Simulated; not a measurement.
# How the lattice of AlP takes up heat

AlP, cubic, space group F4̄3m (No. 216), a = 5.507 Å. The phonons behind the curve were computed with PBE by density-functional perturbation theory on 4 × 4 × 4 wavevectors (a plane-wave cutoff of 420 eV and 12 × 12 × 12 k-points), at the computed lattice constants.

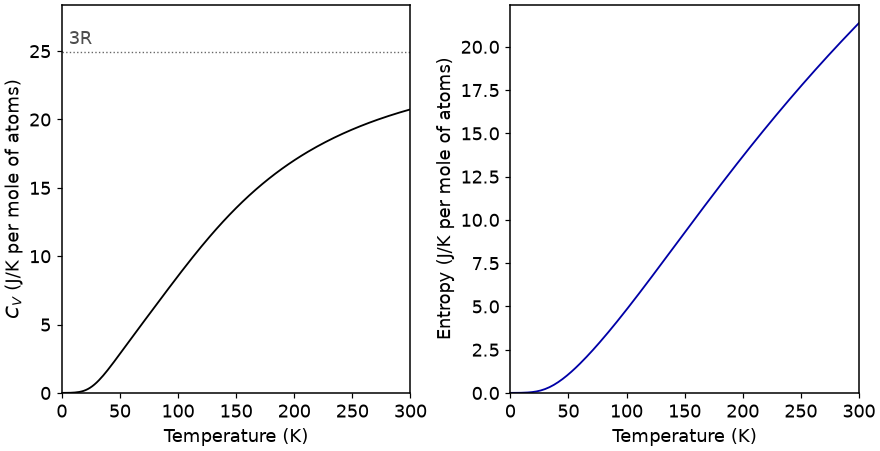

At 300 K the heat capacity is 20.7 J/K per mole of atoms, 83 % of the classical 3R = 24.9. Half of 3R is reached at 138 K. The highest phonon frequency is 482 cm⁻¹, which corresponds to 694 K: far below that temperature the stiffest modes are hardly excited. The vibrational entropy at 300 K is 21.3 J/K per mole of atoms. All of this is harmonic, at constant volume.

Run time: 67 s on 4 threads of Arm Neoverse V2, shared host (DFPT phonons, PBE, AlP, 2 atoms, k-mesh 12×12×12, cutoff 420 eV, q-mesh 4×4×4).
